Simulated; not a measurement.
Geometry relaxation, with input and output: CuO$_{2}$ (part 1 of 2)

System: CuO$_{2}$ (6 atoms in the cell).
Method: DFT PBEsol, scalar-relativistic, plane waves, PAW, no spin polarisation.

The structure derives from a Materials Project entry. It belongs to a series of runs on one base structure; here: no spin polarisation.

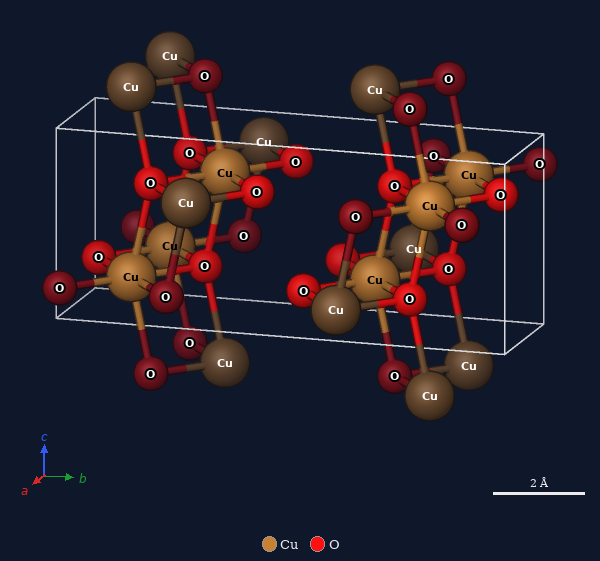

Figure 1. The input geometry (ball-and-stick view of the cell 2 times as large as that of the calculation, set on its symmetry axes, seen slightly off an axis; neighbours outside the cell are drawn fainter). An atom can appear more than once, as a periodic image. Near neighbours in the periodic cell (some may lie outside the picture): Cu has 6 O at 1.86 to 2.22 Å; O has 2 Cu at 1.86 Å; O has 4 Cu at 1.90 to 2.22 Å.

## The input
```yaml
crystal:
  lattice:
    - [1.412615, -5.210747, 0.0]
    - [1.412615, 5.210747, 0.0]
    - [0.0, 0.0, 4.343424]
  atoms:
    - { symbol: Cu, position: [0.832747, 0.167253, 0.25] }
    - { symbol: Cu, position: [0.167253, 0.832747, 0.75] }
    - { symbol: O, position: [0.448514, 0.551486, 0.25] }
    - { symbol: O, position: [0.551486, 0.448514, 0.75] }
    - { symbol: O, position: [0.21103, 0.78897, 0.25] }
    - { symbol: O, position: [0.78897, 0.21103, 0.75] }
basis:
  ecutwfc: 420
kpoints:
  mp_grid: { grid: [14, 14, 8] }
hamiltonian:
  xc: pbesol
scf:
  occupations: { method: gaussian, width: 0.1 }
  lower_state_search: "off"
output:
  forces: true
  stress: true
  eigenvalues: true
relax:
  adjacent_minimum: "off"
  f_tol: 0.01
  max_steps: 60
  cell: { stress_tol: 0.05 }
```

Launch command:
```bash
dft run input.yaml --threads 1 --pin off --max-ram 2560MiB --backend cpu --events-out ev --progress --plain --runs-dir out
```

## What the program printed
```
Engine: dft, x86_64-unknown-linux-gnu
Pseudopotentials: kind: paw
Pseudopotential: Cu, paw, valence charge 19, recommended cutoff 420 eV (normal), Cu.paw
Pseudopotential: O, paw, valence charge 6, recommended cutoff 420 eV (normal), O.paw
Functional definition: PBEsol
  exchange = pbesol_x
  correlation = pbesol_c
Crystal: 6 atoms, lattice volume = 63.942 Å³
Basis set: ecut = 420 eV, 1259 PW (Γ), exchange–correlation on 80×80×60 points (8 copies of the dense FFT grid, shifted against one another)
Bands: 38, of which v1, the nominal top of the filled ones, is band 31 counted from 1 (30 counted from 0)
Symmetry: 8 space group operations
Space group: Cmcm (ITA 63), of the structure as read, at distance tolerance 4.0e-5 Å
k-points: 285 of 1568
Non-local potential: Cu, projectors of the file, l = 0: 3, l = 1: 2, l = 2: 3, l = 3: 1
Non-local potential: O, projectors of the file, l = 0: 2, l = 1: 2, l = 2: 1
PAW form: soft (Blöchl's): semilocal exchange-correlation on the pseudo side does not see the compensation charge
PAW frozen core: Cu, regenerated for the run's functional, and the local potential with it (the file was generated under x = pbe(κ = 0.804, μ = 0.2195149727645171), c = pbe(β = 0.06672455060314922))
PAW frozen core: O, regenerated for the run's functional, and the local potential with it (the file was generated under x = pbe(κ = 0.804, μ = 0.2195149727645171), c = pbe(β = 0.06672455060314922))
PAW one-centre angular grid: Cu, 590 points (default); XC on 64 Gauss nodes
PAW one-centre angular grid: O, 110 points (default); XC on 64 Gauss nodes
Initial density: superposition of atomic densities (neutral atoms: chi_scale 0, normalization atom), corrected by the library's trained network
Initial wavefunctions: pseudopotential atomic-orbital guess
Functional: x = pbesol(κ = 0.804, μ = 0.12345679012345678), c = pbesol(β = 0.046)
SCF iter   1: F=—  HF=-15411.085309 eV  |F-HF|=—  |Δ(HF+E_count)|=         —  Δρ=1.55e-2  dr2=8.50e-2  ethr=1.77e-3  ⟨swp⟩=5.3  Hψ=40837  notcnv=0
preconditioner: auto → LDOS  [metal: Δε(μ)=0.005 eV  Ē_g=11.891 eV  σ=0.100 eV  W_gap=0.03  n_scr=14 (ndim 8)  ℏωp=31.5 eV  f_vac=0.120  D(μ)=4.85/eV (n_scr^D=54)  β→1.0]
SCF iter   2: F=—  HF=-15411.082426 eV  |F-HF|=—  |Δ(HF+E_count)|=   2.88e-3  Δρ=1.75e-2  dr2=9.68e-2  ethr=1.37e-4  ⟨swp⟩=2.0  Hψ=23489  notcnv=0  defer=451
SCF iter   3: F=—  HF=-15411.055274 eV  |F-HF|=—  |Δ(HF+E_count)|=   2.72e-2  Δρ=6.12e-3  dr2=1.74e-2  ethr=1.37e-4  ⟨swp⟩=2.0  Hψ=20186  notcnv=0  defer=451
SCF iter   4: F=—  HF=-15411.053457 eV  |F-HF|=—  |Δ(HF+E_count)|=   1.82e-3  Δρ=1.36e-3  dr2=7.63e-4  ethr=2.81e-5  ⟨swp⟩=1.0  Hψ=10379  notcnv=0  defer=451
SCF iter   5: F=—  HF=-15411.053364 eV  |F-HF|=—  |Δ(HF+E_count)|=   9.31e-5  Δρ=3.69e-4  dr2=6.62e-5  ethr=1.23e-6  ⟨swp⟩=2.2  Hψ=15787  notcnv=0  defer=451
SCF iter   6: F=—  HF=-15411.053462 eV  |F-HF|=—  |Δ(HF+E_count)|=   9.75e-5  Δρ=1.21e-4  dr2=8.19e-6  ethr=1.07e-7  ⟨swp⟩=1.0  Hψ=10387  notcnv=0  defer=451
SCF iter   7: F=—  HF=-15411.053461 eV  |F-HF|=—  |Δ(HF+E_count)|=   6.28e-7  Δρ=5.20e-5  dr2=1.44e-6  ethr=1.32e-8  ⟨swp⟩=1.0  Hψ=10379  notcnv=0  defer=451
SCF iter   8: F=—  HF=-15411.053461 eV  |F-HF|=—  |Δ(HF+E_count)|=   1.20e-7  Δρ=2.03e-5  dr2=1.83e-7  ethr=2.33e-9  ⟨swp⟩=1.0  Hψ=10379  notcnv=0  defer=451
SCF iter   9: F=-15411.053461 eV  HF=-15411.053461 eV  |F-HF|=6.01e-8  |Δ(HF+E_count)|=   8.10e-9  Δρ=1.04e-5  dr2=5.86e-8  ethr=1.61e-10  ⟨swp⟩=7.7  Hψ=39367  notcnv=0
SCF 1 converged in 9 iterations: F = -15411.053461 eV  dr2 = 5.86e-8
  greatest PAW one-centre occupation: 1.000 electrons in one spin orbital (limit 2), on the Cu atom at site 1 (counted from 0), in its partial waves of l = 0
relax step   1: F+E_penalty+E_count = -15411.05346101 eV  Δ(F+E_penalty+E_count) = +0.000e0 eV  max|allowed force component| = 5.377e-1 eV/Å  Δτ_max = 0.0000 Å  P = -8.727 GPa  Ω = 63.942 Å³  (9 SCF iters, dr2 threshold 1.00e-7 eV, accepted)
Crystal: 6 atoms, lattice volume = 60.349 Å³
Basis set: ecut = 420 eV, 1163 PW (Γ), exchange–correlation on 80×80×60 points (8 copies of the dense FFT grid, shifted against one another)
Initial density: handed on by an earlier stage of this run
Initial wavefunctions: those handed on with the density
iter 1 solved again at ethr=3.98e-4 eV; its pass at ethr=3.10e-3 eV (dr2=2.47e-1 eV) is discarded
SCF iter   1: F=—  HF=-15411.202493 eV  |F-HF|=—  |Δ(HF+E_count)|=         —  Δρ=2.39e-2  dr2=2.46e-1  ethr=3.98e-4  ⟨swp⟩=1.0  Hψ=48299  notcnv=0
preconditioner: auto → LDOS  [metal: Δε(μ)=0.003 eV  Ē_g=12.152 eV  σ=0.100 eV  W_gap=0.02  n_scr=14 (ndim 8)  ℏωp=32.4 eV  f_vac=0.073  D(μ)=4.78/eV (n_scr^D=54)  β→1.0]
SCF iter   2: F=—  HF=-15411.182907 eV  |F-HF|=—  |Δ(HF+E_count)|=   1.96e-2  Δρ=5.69e-3  dr2=6.51e-3  ethr=3.97e-4  ⟨swp⟩=2.0  Hψ=12477  notcnv=0
SCF iter   3: F=—  HF=-15411.182648 eV  |F-HF|=—  |Δ(HF+E_count)|=   2.59e-4  Δρ=4.57e-3  dr2=8.35e-3  ethr=1.05e-5  ⟨swp⟩=2.0  Hψ=17595  notcnv=0
SCF iter   4: F=—  HF=-15411.181454 eV  |F-HF|=—  |Δ(HF+E_count)|=   1.19e-3  Δρ=1.39e-3  dr2=1.12e-3  ethr=1.05e-5  ⟨swp⟩=2.1  Hψ=15637  notcnv=0
SCF iter   5: F=—  HF=-15411.181411 eV  |F-HF|=—  |Δ(HF+E_count)|=   4.28e-5  Δρ=1.37e-3  dr2=8.76e-4  ethr=1.81e-6  ⟨swp⟩=2.1  Hψ=16143  notcnv=0
SCF iter   6: F=—  HF=-15411.181360 eV  |F-HF|=—  |Δ(HF+E_count)|=   5.08e-5  Δρ=9.28e-4  dr2=3.75e-4  ethr=1.41e-6  ⟨swp⟩=1.0  Hψ=10830  notcnv=0
SCF iter   7: F=—  HF=-15411.181389 eV  |F-HF|=—  |Δ(HF+E_count)|=   2.86e-5  Δρ=2.07e-4  dr2=2.04e-5  ethr=6.04e-7  ⟨swp⟩=1.0  Hψ=10830  notcnv=0
SCF iter   8: F=-15411.181388 eV  HF=-15411.181388 eV  |F-HF|=1.04e-7  |Δ(HF+E_count)|=   1.14e-6  Δρ=2.26e-5  dr2=1.56e-7  ethr=9.68e-10  ⟨swp⟩=3.4  Hψ=40398  notcnv=0
the search or the solves at the SCF's close seem to have found levels that the self-consistency loop had missed (the run counts 1). By its estimate they hold under 1e-12 electrons; where the run keeps them, the occupations were computed again with them
SCF 2 converged in 8 iterations: F = -15411.181388 eV  dr2 = 1.56e-7
[... from here on the iterations of each SCF are left out, up to the last one ...]
relax step   2: F+E_penalty+E_count = -15411.18138778 eV  Δ(F+E_penalty+E_count) = -1.279e-1 eV  max|allowed force component| = 2.717e-1 eV/Å  Δτ_max = 0.0761 Å  P = -3.665 GPa  Ω = 60.349 Å³  energy of the carried Pulay correction = +1.996e-2 eV  (8 SCF iters, dr2 threshold 6.00e-7 eV, accepted)
Crystal: 6 atoms, lattice volume = 56.264 Å³
Basis set: ecut = 420 eV, 1107 PW (Γ), exchange–correlation on 80×80×60 points (8 copies of the dense FFT grid, shifted against one another)
preconditioner: auto → LDOS  [metal: Δε(μ)=0.004 eV  Ē_g=12.423 eV  σ=0.100 eV  W_gap=0.02  n_scr=14 (ndim 8)  ℏωp=33.6 eV  f_vac=0.024  D(μ)=4.56/eV (n_scr^D=52)  β→1.0]
SCF 3 converged in 8 iterations: F = -15411.232876 eV  dr2 = 1.07e-7
relax step   3: F+E_penalty+E_count = -15411.23287636 eV  Δ(F+E_penalty+E_count) = -5.149e-2 eV  max|allowed force component| = 2.499e-1 eV/Å  Δτ_max = 0.1199 Å  P = +2.658 GPa  Ω = 56.264 Å³  energy of the carried Pulay correction = +4.412e-2 eV  (8 SCF iters, dr2 threshold 6.00e-7 eV, accepted)
Crystal: 6 atoms, lattice volume = 57.533 Å³
Basis set: ecut = 420 eV, 1135 PW (Γ), exchange–correlation on 80×80×60 points (8 copies of the dense FFT grid, shifted against one another)
preconditioner: auto → LDOS  [metal: Δε(μ)=0.004 eV  Ē_g=12.331 eV  σ=0.100 eV  W_gap=0.02  n_scr=14 (ndim 8)  ℏωp=33.2 eV  f_vac=0.045  D(μ)=4.68/eV (n_scr^D=52)  β→1.0]
SCF 4 converged in 8 iterations: F = -15411.233143 eV  dr2 = 2.39e-8
relax step   4: F+E_penalty+E_count = -15411.23314282 eV  Δ(F+E_penalty+E_count) = -2.665e-4 eV  max|allowed force component| = 1.081e-1 eV/Å  Δτ_max = 0.0302 Å  P = +0.419 GPa  Ω = 57.533 Å³  energy of the carried Pulay correction = +3.644e-2 eV  (8 SCF iters, dr2 threshold 6.00e-7 eV, accepted)
Crystal: 6 atoms, lattice volume = 57.305 Å³
Basis set: ecut = 420 eV, 1127 PW (Γ), exchange–correlation on 80×80×60 points (8 copies of the dense FFT grid, shifted against one another)
preconditioner: auto → LDOS  [metal: Δε(μ)=0.002 eV  Ē_g=12.340 eV  σ=0.100 eV  W_gap=0.01  n_scr=14 (ndim 8)  ℏωp=33.3 eV  f_vac=0.037  D(μ)=4.59/eV (n_scr^D=52)  β→1.0]
SCF 5 converged in 7 iterations: F = -15411.236608 eV  dr2 = 4.92e-8
relax step   5: F+E_penalty+E_count = -15411.23660824 eV  Δ(F+E_penalty+E_count) = -3.465e-3 eV  max|allowed force component| = 7.288e-2 eV/Å  Δτ_max = 0.0163 Å  P = +0.320 GPa  Ω = 57.305 Å³  energy of the carried Pulay correction = +3.781e-2 eV  (7 SCF iters, dr2 threshold 6.00e-7 eV, accepted)
Crystal: 6 atoms, lattice volume = 56.739 Å³
Basis set: ecut = 420 eV, 1117 PW (Γ), exchange–correlation on 80×80×60 points (8 copies of the dense FFT grid, shifted against one another)
preconditioner: auto → LDOS  [metal: Δε(μ)=0.006 eV  Ē_g=12.310 eV  σ=0.100 eV  W_gap=0.03  n_scr=14 (ndim 8)  ℏωp=33.4 eV  f_vac=0.030  D(μ)=4.43/eV (n_scr^D=44)  β→1.0]
SCF 6 converged in 7 iterations: F = -15411.242100 eV  dr2 = 4.92e-7
relax step   6: F+E_penalty+E_count = -15411.24209960 eV  Δ(F+E_penalty+E_count) = -5.491e-3 eV  max|allowed force component| = 4.547e-2 eV/Å  Δτ_max = 0.0345 Å  P = +0.094 GPa  Ω = 56.739 Å³  energy of the carried Pulay correction = +4.122e-2 eV  (7 SCF iters, dr2 threshold 6.00e-7 eV, accepted)
Crystal: 6 atoms, lattice volume = 56.461 Å³
preconditioner: auto → LDOS  [metal: Δε(μ)=0.004 eV  Ē_g=12.321 eV  σ=0.100 eV  W_gap=0.02  n_scr=14 (ndim 8)  ℏωp=33.5 eV  f_vac=0.030  D(μ)=4.59/eV (n_scr^D=52)  β→1.0]
SCF 7 converged in 8 iterations: F = -15411.246380 eV  dr2 = 3.25e-9
relax step   7: F+E_penalty+E_count = -15411.24637993 eV  Δ(F+E_penalty+E_count) = -4.280e-3 eV  max|allowed force component| = 5.314e-2 eV/Å  Δτ_max = 0.0176 Å  P = -0.094 GPa  Ω = 56.461 Å³  energy of the carried Pulay correction = +4.291e-2 eV  (8 SCF iters, dr2 threshold 4.75e-7 eV, accepted)
Crystal: 6 atoms, lattice volume = 55.664 Å³
Basis set: ecut = 420 eV, 1097 PW (Γ), exchange–correlation on 80×80×60 points (8 copies of the dense FFT grid, shifted against one another)
preconditioner: auto → LDOS  [metal: Δε(μ)=0.005 eV  Ē_g=12.381 eV  σ=0.100 eV  W_gap=0.03  n_scr=14 (ndim 8)  ℏωp=33.8 eV  f_vac=0.023  D(μ)=4.64/eV (n_scr^D=52)  β→1.0]
SCF 8 converged in 8 iterations: F = -15411.253028 eV  dr2 = 1.80e-8
relax step   8: F+E_penalty+E_count = -15411.25302838 eV  Δ(F+E_penalty+E_count) = -6.648e-3 eV  max|allowed force component| = 2.901e-2 eV/Å  Δτ_max = 0.0253 Å  P = +0.207 GPa  Ω = 55.664 Å³  energy of the carried Pulay correction = +4.780e-2 eV  (8 SCF iters, dr2 threshold 3.38e-7 eV, accepted)
Crystal: 6 atoms, lattice volume = 55.940 Å³
preconditioner: auto → LDOS  [metal: Δε(μ)=0.001 eV  Ē_g=12.342 eV  σ=0.100 eV  W_gap=0.01  n_scr=14 (ndim 8)  ℏωp=33.7 eV  f_vac=0.025  D(μ)=4.42/eV (n_scr^D=44)  β→1.0]
SCF 9 converged in 6 iterations: F = -15411.251372 eV  dr2 = 8.60e-9
relax step   9: F+E_penalty+E_count = -15411.25137191 eV  Δ(F+E_penalty+E_count) = +1.656e-3 eV  max|allowed force component| = 3.997e-2 eV/Å  Δτ_max = 0.0063 Å  P = -0.202 GPa  Ω = 55.940 Å³  energy of the carried Pulay correction = +4.610e-2 eV  (6 SCF iters, dr2 threshold 1.85e-7 eV, accepted)
Crystal: 6 atoms, lattice volume = 55.824 Å³
preconditioner: auto → LDOS  [metal: Δε(μ)=0.012 eV  Ē_g=12.360 eV  σ=0.100 eV  W_gap=0.07  n_scr=14 (ndim 8)  ℏωp=33.7 eV  f_vac=0.024  D(μ)=4.49/eV (n_scr^D=44)  β→1.0]
SCF 10 converged in 6 iterations: F = -15411.252203 eV  dr2 = 2.40e-8
relax step  10: F+E_penalty+E_count = -15411.25220318 eV  Δ(F+E_penalty+E_count) = -8.313e-4 eV  max|allowed force component| = 3.031e-3 eV/Å  Δτ_max = 0.0026 Å  P = +0.025 GPa  Ω = 55.824 Å³  energy of the carried Pulay correction = +4.682e-2 eV  (6 SCF iters, dr2 threshold 1.16e-7 eV, accepted)
Basis set: ecut = 420 eV, 1097 PW (Γ), exchange–correlation on 72×72×60 points (8 copies of the dense FFT grid, shifted against one another)
Initial wavefunctions: pseudopotential atomic-orbital guess (no wavefunctions were taken with the density)
preconditioner: auto → LDOS  [metal: Δε(μ)=0.012 eV  Ē_g=12.360 eV  σ=0.100 eV  W_gap=0.07  n_scr=14 (ndim 8)  ℏωp=33.7 eV  f_vac=0.025  D(μ)=4.46/eV (n_scr^D=44)  β→1.0]
SCF 11 converged in 9 iterations: F = -15411.229369 eV  dr2 = 7.20e-12
relax step  11: F+E_penalty+E_count = -15411.22936862 eV  Δ(F+E_penalty+E_count) = +2.283e-2 eV  max|allowed force component| = 2.093e-3 eV/Å  Δτ_max = 0.0000 Å  P = -0.675 GPa  Ω = 55.824 Å³  stress off target by 8.10e-1 GPa  SCF on the basis re-selected at this cell (its energy is not comparable with the rows above)  (9 SCF iters)
basis re-selected at this cell: Δ(F+E_penalty+E_count) = +2.283e-2 eV, ΔP = -0.700 GPa vs the last step (what re-selecting the basis moved, of the pressure what is left beyond the Pulay correction that the steps carried, after the strain that the cell walked since its last selection, with what the two solves' SCF thresholds leave and, on support functions, any second-order correction that the steps lacked; it is no measure of the basis error at this ecutwfc). The dense FFT grid was sized anew with the basis: this SCF ran on 36×36×30 points, the steps before it on 40×40×30, so part of this shift can come from that change (see relax.cell in the input reference). This SCF's stress stands 8.10e-1 GPa from its target on what of the cell is left free (relax.cell.stress_tol is 5.00e-2 GPa) and its largest allowed force component is 2.09e-3 eV/Å (relax.f_tol is 1.00e-2 eV/Å): not within both, so this SCF does not close the relaxation
Crystal: 6 atoms, lattice volume = 55.264 Å³
Basis set: ecut = 420 eV, 1093 PW (Γ), exchange–correlation on 72×72×60 points (8 copies of the dense FFT grid, shifted against one another)
preconditioner: auto → LDOS  [metal: Δε(μ)=0.002 eV  Ē_g=12.409 eV  σ=0.100 eV  W_gap=0.01  n_scr=14 (ndim 8)  ℏωp=33.9 eV  f_vac=0.021  D(μ)=4.58/eV (n_scr^D=44)  β→1.0]
SCF 12 converged in 7 iterations: F = -15411.234461 eV  dr2 = 1.12e-7
relax step  12: F+E_penalty+E_count = -15411.23446056 eV  Δ(F+E_penalty+E_count) = -5.092e-3 eV  max|allowed force component| = 5.511e-3 eV/Å  Δτ_max = 0.0131 Å  P = -0.052 GPa  Ω = 55.264 Å³  energy of the carried Pulay correction = +3.438e-3 eV  (7 SCF iters, dr2 threshold 6.00e-7 eV, accepted)
Crystal: 6 atoms, lattice volume = 55.257 Å³
preconditioner: auto → LDOS  [metal: Δε(μ)=0.008 eV  Ē_g=12.407 eV  σ=0.100 eV  W_gap=0.05  n_scr=14 (ndim 8)  ℏωp=33.9 eV  f_vac=0.021  D(μ)=4.41/eV (n_scr^D=44)  β→1.0]
SCF 13 converged in 6 iterations: F = -15411.234548 eV  dr2 = 3.83e-8
relax step  13: F+E_penalty+E_count = -15411.23454761 eV  Δ(F+E_penalty+E_count) = -8.704e-5 eV  max|allowed force component| = 1.542e-3 eV/Å  Δτ_max = 0.0016 Å  P = -0.002 GPa  Ω = 55.257 Å³  energy of the carried Pulay correction = +3.492e-3 eV  (6 SCF iters, dr2 threshold 5.84e-8 eV, accepted)
Basis set: ecut = 420 eV, 1093 PW (Γ), exchange–correlation on 72×72×54 points (8 copies of the dense FFT grid, shifted against one another)
preconditioner: auto → LDOS  [metal: Δε(μ)=0.007 eV  Ē_g=12.407 eV  σ=0.100 eV  W_gap=0.04  n_scr=14 (ndim 8)  ℏωp=33.9 eV  f_vac=0.020  D(μ)=4.42/eV (n_scr^D=44)  β→1.0]
SCF 14 converged in 7 iterations: F = -15411.231418 eV  dr2 = 3.55e-11
relax step  14: F+E_penalty+E_count = -15411.23141827 eV  Δ(F+E_penalty+E_count) = +3.129e-3 eV  max|allowed force component| = 1.707e-3 eV/Å  Δτ_max = 0.0000 Å  P = -0.064 GPa  Ω = 55.257 Å³  stress off target by 1.35e-1 GPa  SCF on the basis re-selected at this cell (its energy is not comparable with the rows above)  (7 SCF iters)
basis re-selected at this cell: Δ(F+E_penalty+E_count) = +3.129e-3 eV, ΔP = -0.062 GPa vs the last step (what re-selecting the basis moved, of the pressure what is left beyond the Pulay correction that the steps carried, after the strain that the cell walked since its last selection, with what the two solves' SCF thresholds leave and, on support functions, any second-order correction that the steps lacked; it is no measure of the basis error at this ecutwfc). The dense FFT grid was sized anew with the basis: this SCF ran on 36×36×27 points, the steps before it on 36×36×30, so part of this shift can come from that change (see relax.cell in the input reference). This SCF's stress stands 1.35e-1 GPa from its target on what of the cell is left free (relax.cell.stress_tol is 5.00e-2 GPa) and its largest allowed force component is 1.71e-3 eV/Å (relax.f_tol is 1.00e-2 eV/Å): not within both, so this SCF does not close the relaxation
Crystal: 6 atoms, lattice volume = 55.166 Å³
preconditioner: auto → LDOS  [metal: Δε(μ)=0.004 eV  Ē_g=12.415 eV  σ=0.100 eV  W_gap=0.02  n_scr=14 (ndim 8)  ℏωp=33.9 eV  f_vac=0.020  D(μ)=4.47/eV (n_scr^D=44)  β→1.0]
SCF 15 converged in 6 iterations: F = -15411.232030 eV  dr2 = 3.20e-8
relax step  15: F+E_penalty+E_count = -15411.23203004 eV  Δ(F+E_penalty+E_count) = -6.118e-4 eV  max|allowed force component| = 1.465e-3 eV/Å  Δτ_max = 0.0028 Å  P = +0.017 GPa  Ω = 55.166 Å³  energy of the carried Pulay correction = +5.520e-4 eV  (6 SCF iters, dr2 threshold 4.54e-8 eV, accepted)
iter 1 solved again at ethr=1.24e-7 eV; its pass at ethr=3.10e-3 eV (dr2=7.68e-5 eV) is discarded
SCF iter   1: F=—  HF=-15411.231522 eV  |F-HF|=—  |Δ(HF+E_count)|=         —  Δρ=2.69e-5  dr2=9.96e-8  ethr=1.24e-7  ⟨swp⟩=3.1  Hψ=65787  notcnv=0
preconditioner: auto → LDOS  [metal: Δε(μ)=0.002 eV  Ē_g=12.411 eV  σ=0.100 eV  W_gap=0.01  n_scr=14 (ndim 8)  ℏωp=33.9 eV  f_vac=0.020  D(μ)=4.43/eV (n_scr^D=44)  β→1.0]
SCF iter   2: F=—  HF=-15411.231528 eV  |F-HF|=—  |Δ(HF+E_count)|=   5.84e-6  Δρ=9.42e-6  dr2=2.33e-8  ethr=1.61e-10  ⟨swp⟩=2.2  Hψ=19150  notcnv=0
SCF iter   3: F=—  HF=-15411.231528 eV  |F-HF|=—  |Δ(HF+E_count)|=   6.85e-9  Δρ=4.47e-6  dr2=6.04e-9  ethr=3.76e-11  ⟨swp⟩=2.0  Hψ=19126  notcnv=0
SCF iter   4: F=—  HF=-15411.231528 eV  |F-HF|=—  |Δ(HF+E_count)|=   1.69e-9  Δρ=1.85e-6  dr2=1.54e-9  ethr=9.74e-12  ⟨swp⟩=2.0  Hψ=18939  notcnv=0
SCF iter   5: F=—  HF=-15411.231528 eV  |F-HF|=—  |Δ(HF+E_count)|=  3.46e-11  Δρ=1.69e-6  dr2=1.12e-9  ethr=2.48e-12  ⟨swp⟩=1.0  Hψ=10830  notcnv=0
SCF iter   6: F=—  HF=-15411.231528 eV  |F-HF|=—  |Δ(HF+E_count)|=  1.26e-10  Δρ=7.74e-7  dr2=2.35e-10  ethr=1.81e-12  ⟨swp⟩=1.0  Hψ=10830  notcnv=0
SCF iter   7: F=-15411.231528 eV  HF=-15411.231528 eV  |F-HF|=7.28e-12  |Δ(HF+E_count)|=  2.55e-11  Δρ=1.22e-7  dr2=5.07e-12  ethr=1.00e-12  ⟨swp⟩=3.0  Hψ=35671  notcnv=0
SCF 16 converged in 7 iterations: F = -15411.231528 eV  dr2 = 5.07e-12
relax step  16: F+E_penalty+E_count = -15411.23152827 eV  Δ(F+E_penalty+E_count) = +5.018e-4 eV  max|allowed force component| = 1.337e-3 eV/Å  Δτ_max = 0.0000 Å  P = +0.011 GPa  Ω = 55.166 Å³  stress off target by 3.16e-2 GPa  SCF on the basis re-selected at this cell (its energy is not comparable with the rows above)  (7 SCF iters)
```

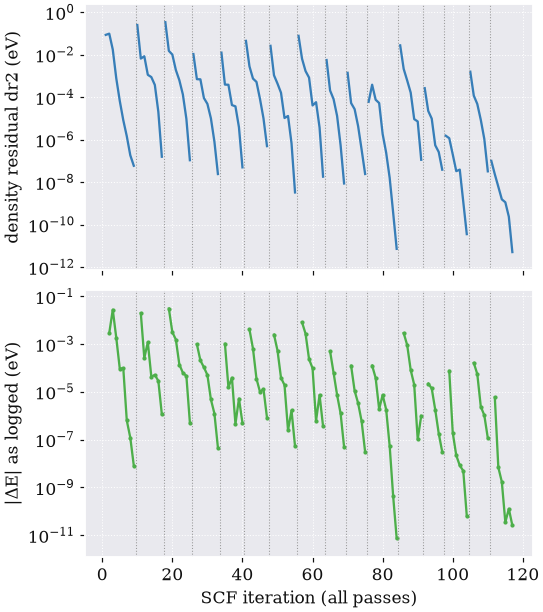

Figure 2. Convergence of the self-consistent field: density residual dr2 and size of the energy change against the SCF iteration. The dotted lines part the SCF passes of the relaxation: geometry steps, rejected trials and re-solves on a re-selected basis. The 16 passes take 6 to 9 iterations each, 117 in all.

Cost: the PBEsol cell relaxation behind this (6 atoms in its input) took 9.7 min of wall time on one thread of Intel Xeon at 2.7 GHz, with a peak memory of 0.78 GiB. The host was shared, and the program was a development build.
